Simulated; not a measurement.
# C2H6Cl2Se2Ti: single points with varied inputs

Aim: run C2H6Cl2Se2Ti under a spread of inputs, and see what each costs and gives.

Computed with an electronic-structure code, Gaussian basis. Level: the settings change from run to run.

## Step 1: The molecule

An earlier PBE0-D4 in a triple-zeta def2 set relaxation fixed the geometry.

SMILES `C[Se][Ti]([Cl])([Cl])[Se]C`, 13 atoms, charge 0, spin multiplicity 1.

Atoms are counted from 1 here; the program's logs count them from 0.

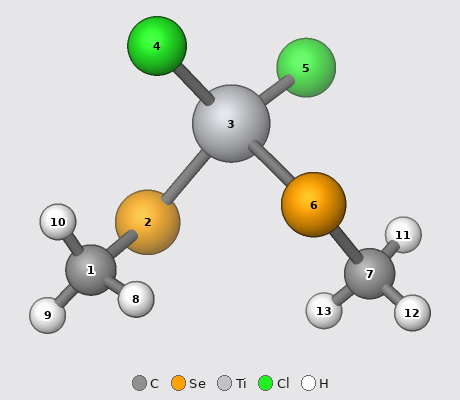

The structure; carbon grey, selenium orange, titanium light grey, chlorine green, hydrogen white; atoms are numbered from 1 in the order of the file.

## Step 2: PBE0-DH/def2-SVPD

This run has unrestricted orbitals.

in.yaml

```yaml
crystal:
  periodic: [false, false, false]
  atoms:
    - {symbol: C, position_ang: [0.077517, -2.396825, 0.043740]}
    - {symbol: Se, position_ang: [-0.003973, -1.168475, -1.483530]}
    - {symbol: Ti, position_ang: [-1.452193, 0.479613, -0.548229]}
    - {symbol: Cl, position_ang: [-3.271494, -0.425795, 0.248650]}
    - {symbol: Cl, position_ang: [-1.576551, 2.030147, -2.079568]}
    - {symbol: Se, position_ang: [-0.279793, 1.257892, 1.377400]}
    - {symbol: C, position_ang: [1.340399, 1.922132, 0.493187]}
    - {symbol: H, position_ang: [0.533017, -1.886415, 0.889832]}
    - {symbol: H, position_ang: [0.687364, -3.242614, -0.268788]}
    - {symbol: H, position_ang: [-0.924502, -2.733517, 0.298833]}
    - {symbol: H, position_ang: [1.074864, 2.680362, -0.239649]}
    - {symbol: H, position_ang: [1.964112, 2.357596, 1.271836]}
    - {symbol: H, position_ang: [1.851535, 1.091299, 0.011185]}
basis:
  gaussian: {orbitals: def2-SVPD}
magnetization: {spin_polarized: true, initial_magnetization: 0}
hamiltonian: {xc: {name: PBE0-DH}}
output: {forces: true}
```

Command:

```
dft run in.yaml --threads 4 --pin off --events-out ev --progress --plain --max-ram 66560MiB --backend cpu
```

Log, shortened:

```text
Functional definition: PBE0-DH
  name "PBE0-DH"
  cite "Brémond & Adamo, J. Chem. Phys. 135, 024106 (2011) doi:10.1063/1.3604569"
  cite "Perdew, Burke & Ernzerhof, Phys. Rev. Lett. 77, 3865 (1996) doi:10.1103/PhysRevLett.77.3865"
[...]
2508 factors; integrals over basis functions are off by at most 1.0e-3 eV
[...]
mean field -180964.17281364 eV, -6650.3106889795 hartree, gradient 2.3e-6 eV, S^2 0.000000; 4 other end points of the search recorded, 0 dependent functions left out
35 core orbitals not correlated: weight in the atoms' cores, before any rotation towards them, 1.000 or more for the frozen orbitals, at most 0.000 for the correlated occupied ones
reference -180964.17285237 eV, -6650.3106904025 hartree; 36, 36 occupied and 187, 187 virtual orbitals, 2508 factors
second order -50.68334840 eV of doubles, -0.00000000 eV of singles
[...]
Total energy: -180970.50827092 eV, -6650.5435127399 hartree
Atom 0 at     0.077517    -2.396825     0.043740 Å, force    -0.007283     0.203521    -0.244321 eV/Å
Atom 1 at    -0.003973    -1.168475    -1.483530 Å, force    -0.028888     0.009447     0.099993 eV/Å
Atom 2 at    -1.452193     0.479613    -0.548229 Å, force     0.143190    -0.047529     0.054107 eV/Å
Atom 3 at    -3.271494    -0.425795     0.248650 Å, force    -0.068187    -0.059695     0.055602 eV/Å
Atom 4 at    -1.576551     2.030147    -2.079568 Å, force     0.024484     0.074185    -0.072094 eV/Å
Atom 5 at    -0.279793     1.257892     1.377400 Å, force     0.038122    -0.012399    -0.096545 eV/Å
Atom 6 at     1.340399     1.922132     0.493187 Å, force    -0.259473    -0.115258     0.143614 eV/Å
Atom 7 at     0.533017    -1.886415     0.889832 Å, force     0.072345     0.074882     0.146761 eV/Å
Atom 8 at     0.687364    -3.242614    -0.268788 Å, force     0.081605    -0.129890    -0.020545 eV/Å
Atom 9 at    -0.924502    -2.733517     0.298833 Å, force    -0.160479    -0.060513     0.051664 eV/Å
Atom 10 at     1.074864     2.680362    -0.239649 Å, force    -0.032505     0.124739    -0.124510 eV/Å
Atom 11 at     1.964112     2.357596     1.271836 Å, force     0.105155     0.067877     0.091159 eV/Å
Atom 12 at     1.851535     1.091299     0.011185 Å, force     0.091915    -0.129366    -0.084885 eV/Å
Dipole moment:     0.535894    -0.177720     0.202516 e Å
```

It took 2.1 min on 4 threads of AMD EPYC 7R13, shared host; peak memory 2.5 GiB.

Largest force 0.318 eV/Å, dipole 2.88 D, ⟨S²⟩ 0.000.

## Step 3: r2SCAN50/6-31G*

Set apart from the defaults: charge +1, multiplicity 2, restricted open-shell orbitals, atoms shaken by 0.03 Å, finite nuclei, D3(BJ) with three-body dispersion.

in.yaml

```yaml
crystal:
  periodic: [false, false, false]
  atoms:
    - {symbol: C, position_ang: [0.080376, -2.364130, -0.013407]}
    - {symbol: Se, position_ang: [-0.029156, -1.191417, -1.494949]}
    - {symbol: Ti, position_ang: [-1.382879, 0.483325, -0.491312]}
    - {symbol: Cl, position_ang: [-3.277446, -0.424125, 0.244316]}
    - {symbol: Cl, position_ang: [-1.598484, 2.033205, -2.082733]}
    - {symbol: Se, position_ang: [-0.275107, 1.258060, 1.382820]}
    - {symbol: C, position_ang: [1.314034, 1.909609, 0.508070]}
    - {symbol: H, position_ang: [0.537549, -1.877788, 0.908853]}
    - {symbol: H, position_ang: [0.710936, -3.184446, -0.286428]}
    - {symbol: H, position_ang: [-0.922988, -2.731253, 0.333747]}
    - {symbol: H, position_ang: [1.111580, 2.678399, -0.239347]}
    - {symbol: H, position_ang: [1.953241, 2.419623, 1.277061]}
    - {symbol: H, position_ang: [1.803136, 1.098375, 0.025210]}
basis:
  gaussian: {orbitals: "6-31G*", nuclear_model: gaussian}
total_charge: 1
magnetization: {spin_polarized: false, initial_magnetization: 1}
hamiltonian: {xc: {name: r2SCAN50}, dispersion: d3bjatm}
```

Same command.

Log, shortened:

```text
Functional definition: r2SCAN50
  name "r2SCAN50"
  cite "Bursch, Neugebauer, Ehlert & Grimme, J. Chem. Phys. 156, 134105 (2022) doi:10.1063/5.0086040"
  cite "Furness, Kaplan, Ning, Perdew & Sun, J. Phys. Chem. Lett. 11, 8208 (2020) doi:10.1021/acs.jpclett.0c02405"
  cite "Furness, Kaplan, Ning, Perdew & Sun, J. Phys. Chem. Lett. 11, 9248 (2020) doi:10.1021/acs.jpclett.0c03077"
  parent r2scan
[...]
1833 factors; integrals over basis functions are off by at most 6.1e-4 eV
[...]
mean field -181001.04064415 eV, -6651.6655567607 hartree, gradient 3.0e-5 eV, S^2 0.750000; 4 other end points of the search recorded, 0 dependent functions left out
reference -181001.04066021 eV, -6651.6655573510 hartree; 71, 70 occupied and 115, 116 virtual orbitals, 1833 factors
Total energy: -181001.27570536 eV, -6651.6741951008 hartree
```

Wall time 31 s (4 threads of AMD EPYC 7R13, shared host); peak memory 1.6 GiB.

## Step 4: wB97X/6-31G

Set apart from the defaults: the search for lower states set to off.

in.yaml

```yaml
crystal:
  periodic: [false, false, false]
  atoms:
    - {symbol: C, position_ang: [0.077517, -2.396825, 0.043740]}
    - {symbol: Se, position_ang: [-0.003973, -1.168475, -1.483530]}
    - {symbol: Ti, position_ang: [-1.452193, 0.479613, -0.548229]}
    - {symbol: Cl, position_ang: [-3.271494, -0.425795, 0.248650]}
    - {symbol: Cl, position_ang: [-1.576551, 2.030147, -2.079568]}
    - {symbol: Se, position_ang: [-0.279793, 1.257892, 1.377400]}
    - {symbol: C, position_ang: [1.340399, 1.922132, 0.493187]}
    - {symbol: H, position_ang: [0.533017, -1.886415, 0.889832]}
    - {symbol: H, position_ang: [0.687364, -3.242614, -0.268788]}
    - {symbol: H, position_ang: [-0.924502, -2.733517, 0.298833]}
    - {symbol: H, position_ang: [1.074864, 2.680362, -0.239649]}
    - {symbol: H, position_ang: [1.964112, 2.357596, 1.271836]}
    - {symbol: H, position_ang: [1.851535, 1.091299, 0.011185]}
basis:
  gaussian: {orbitals: 6-31G}
hamiltonian: {xc: {name: wB97X}}
scf: {lower_state_search: off}
output: {forces: true}
```

Same command.

Log, shortened:

```text
Functional definition: wB97X
  name "wB97X"
  cite "Chai & Head-Gordon, J. Chem. Phys. 128, 084106 (2008) doi:10.1063/1.2834918"
  cite "Becke, J. Chem. Phys. 107, 8554 (1997) doi:10.1063/1.475007"
[...]
  # The coefficients of nought are those of the uniform gas.
[...]
      + exact_x_lr(omega)
[...]
      + integral(e_c_pw_opposite_spin*poly(b97_u_opposite, 1, cos1, cos2, cos3, cos4))
[...]
1629 factors; integrals over basis functions are off by at most 2.1e-4 eV
405 factors; integrals over basis functions are off by at most 1.4e-5 eV
[...]
mean field -181014.36747637 eV, -6652.1553088115 hartree, gradient 5.6e-6 eV, S^2 0.000000; 0 other end points of the search recorded, 0 dependent functions left out
[...]
reference -181014.36742044 eV, -6652.1553067563 hartree; 71, 71 occupied and 72, 72 virtual orbitals, 1629 factors
Total energy: -181014.36742044 eV, -6652.1553067563 hartree
[...]
Atom 5 at    -0.279793     1.257892     1.377400 Å, force    -0.517951    -0.195955     0.099675 eV/Å
Atom 6 at     1.340399     1.922132     0.493187 Å, force     0.196469     0.093025    -0.058394 eV/Å
Atom 7 at     0.533017    -1.886415     0.889832 Å, force     0.047641    -0.071642     0.121377 eV/Å
Atom 8 at     0.687364    -3.242614    -0.268788 Å, force     0.007644    -0.060056     0.080453 eV/Å
Atom 9 at    -0.924502    -2.733517     0.298833 Å, force    -0.037237    -0.104254     0.088985 eV/Å
Atom 10 at     1.074864     2.680362    -0.239649 Å, force     0.086694     0.087918    -0.070320 eV/Å
Atom 11 at     1.964112     2.357596     1.271836 Å, force     0.084896     0.029482    -0.045447 eV/Å
Atom 12 at     1.851535     1.091299     0.011185 Å, force     0.139609     0.009527    -0.050707 eV/Å
Dipole moment:     0.600224    -0.199069     0.226823 e Å
Checks for a lower state left out: stability, starts, cluster_reference, orbital_swaps, neighbouring_geometries, increment
```

It took 8 s on 4 threads of AMD EPYC 7R13, shared host.

Largest force 0.563 eV/Å, dipole 3.23 D.

## Step 5: B2GP-PLYP/STO-3G

Options: atoms shaken by 0.03 Å, high accuracy.

in.yaml

```yaml
crystal:
  periodic: [false, false, false]
  atoms:
    - {symbol: C, position_ang: [0.119409, -2.406504, 0.050030]}
    - {symbol: Se, position_ang: [-0.049752, -1.189234, -1.472904]}
    - {symbol: Ti, position_ang: [-1.423059, 0.442450, -0.525270]}
    - {symbol: Cl, position_ang: [-3.232400, -0.450100, 0.240857]}
    - {symbol: Cl, position_ang: [-1.542581, 1.987862, -2.086492]}
    - {symbol: Se, position_ang: [-0.277079, 1.263281, 1.362330]}
    - {symbol: C, position_ang: [1.408793, 1.926580, 0.485942]}
    - {symbol: H, position_ang: [0.540485, -1.847730, 0.896282]}
    - {symbol: H, position_ang: [0.697794, -3.256528, -0.264157]}
    - {symbol: H, position_ang: [-0.886940, -2.764909, 0.277170]}
    - {symbol: H, position_ang: [1.093993, 2.708920, -0.241398]}
    - {symbol: H, position_ang: [1.938837, 2.318015, 1.274872]}
    - {symbol: H, position_ang: [1.875101, 1.108939, -0.023769]}
basis:
  gaussian: {orbitals: STO-3G}
hamiltonian: {xc: {name: B2GP-PLYP}}
accuracy: high
```

The command is unchanged.

Log, shortened:

```text
Functional definition: B2GP-PLYP
  name "B2GP-PLYP"
  cite "Karton, Tarnopolsky, Lamère, Schatz & Martin, J. Phys. Chem. A 112, 12868 (2008) doi:10.1021/jp801805p"
  cite "Becke, Phys. Rev. A 38, 3098 (1988) doi:10.1103/PhysRevA.38.3098"
  cite "Lee, Yang & Parr, Phys. Rev. B 37, 785 (1988) doi:10.1103/PhysRevB.37.785"
[...]
1791 factors; integrals over basis functions are off by at most 3.2e-8 eV
[...]
mean field -179003.04528823 eV, -6578.2405817206 hartree, gradient 7.0e-8 eV, S^2 0.000000; 0 other end points of the search recorded, 0 dependent functions left out
35 core orbitals not correlated: weight in the atoms' cores, before any rotation towards them, 1.000 or more for the frozen orbitals, at most 0.000 for the correlated occupied ones
reference -179003.04531039 eV, -6578.2405825351 hartree; 36, 36 occupied and 17, 17 virtual orbitals, 1791 factors
second order -9.32671130 eV of doubles, -0.00000000 eV of singles
Total energy: -179006.40292646 eV, -6578.3639726497 hartree
```

Wall time 6 s (4 threads of AMD EPYC 7R13, shared host).

## Step 6: wPBEh/STO-3G

in.yaml

```yaml
crystal:
  periodic: [false, false, false]
  atoms:
    - {symbol: C, position_ang: [0.077517, -2.396825, 0.043740]}
    - {symbol: Se, position_ang: [-0.003973, -1.168475, -1.483530]}
    - {symbol: Ti, position_ang: [-1.452193, 0.479613, -0.548229]}
    - {symbol: Cl, position_ang: [-3.271494, -0.425795, 0.248650]}
    - {symbol: Cl, position_ang: [-1.576551, 2.030147, -2.079568]}
    - {symbol: Se, position_ang: [-0.279793, 1.257892, 1.377400]}
    - {symbol: C, position_ang: [1.340399, 1.922132, 0.493187]}
    - {symbol: H, position_ang: [0.533017, -1.886415, 0.889832]}
    - {symbol: H, position_ang: [0.687364, -3.242614, -0.268788]}
    - {symbol: H, position_ang: [-0.924502, -2.733517, 0.298833]}
    - {symbol: H, position_ang: [1.074864, 2.680362, -0.239649]}
    - {symbol: H, position_ang: [1.964112, 2.357596, 1.271836]}
    - {symbol: H, position_ang: [1.851535, 1.091299, 0.011185]}
basis:
  gaussian: {orbitals: STO-3G}
hamiltonian: {xc: {name: wPBEh}}
output: {forces: true}
```

Same command.

Log, shortened:

```text
Functional definition: wPBEh
  name "wPBEh"
  cite "Heyd, Scuseria & Ernzerhof, J. Chem. Phys. 118, 8207 (2003) doi:10.1063/1.1564060"
  cite "Krukau, Vydrov, Izmaylov & Scuseria, J. Chem. Phys. 125, 224106 (2006) doi:10.1063/1.2404663"
  cite "Heyd & Scuseria, J. Chem. Phys. 120, 7274 (2004) doi:10.1063/1.1668634"
  cite "Ernzerhof & Perdew, J. Chem. Phys. 109, 3313 (1998) doi:10.1063/1.476928"
  cite "Perdew, Burke & Ernzerhof, Phys. Rev. Lett. 77, 3865 (1996) doi:10.1103/PhysRevLett.77.3865"
  parent pbe
[...]
1039 factors; integrals over basis functions are off by at most 9.6e-5 eV
122 factors; integrals over basis functions are off by at most 1.8e-7 eV
[...]
mean field -179028.58393815 eV, -6579.1791097943 hartree, gradient 1.4e-5 eV, S^2 0.000000; 0 other end points of the search recorded, 0 dependent functions left out
[...]
Atom 3 at    -3.271494    -0.425795     0.248650 Å, force     0.306248     0.271009    -0.277621 eV/Å
Atom 4 at    -1.576551     2.030147    -2.079568 Å, force    -0.128484    -0.330043     0.344749 eV/Å
Atom 5 at    -0.279793     1.257892     1.377400 Å, force    -0.553430    -0.150328    -0.663652 eV/Å
Atom 6 at     1.340399     1.922132     0.493187 Å, force    -0.661357    -0.272763     0.392921 eV/Å
Atom 7 at     0.533017    -1.886415     0.889832 Å, force     0.151602     0.008292     0.379535 eV/Å
Atom 8 at     0.687364    -3.242614    -0.268788 Å, force     0.175227    -0.317512     0.089448 eV/Å
Atom 9 at    -0.924502    -2.733517     0.298833 Å, force    -0.279995    -0.222371     0.199399 eV/Å
Atom 10 at     1.074864     2.680362    -0.239649 Å, force     0.071077     0.292098    -0.278133 eV/Å
Atom 11 at     1.964112     2.357596     1.271836 Å, force     0.326705     0.150967     0.100243 eV/Å
Atom 12 at     1.851535     1.091299     0.011185 Å, force     0.314712    -0.162992    -0.203666 eV/Å
Dipole moment:     0.420026    -0.139297     0.158724 e Å
```

Wall time 2.6 s (4 threads of AMD EPYC 7R13, shared host).

Largest force 1.054 eV/Å, dipole 2.26 D.

(Part 1 of 2 ends here.)
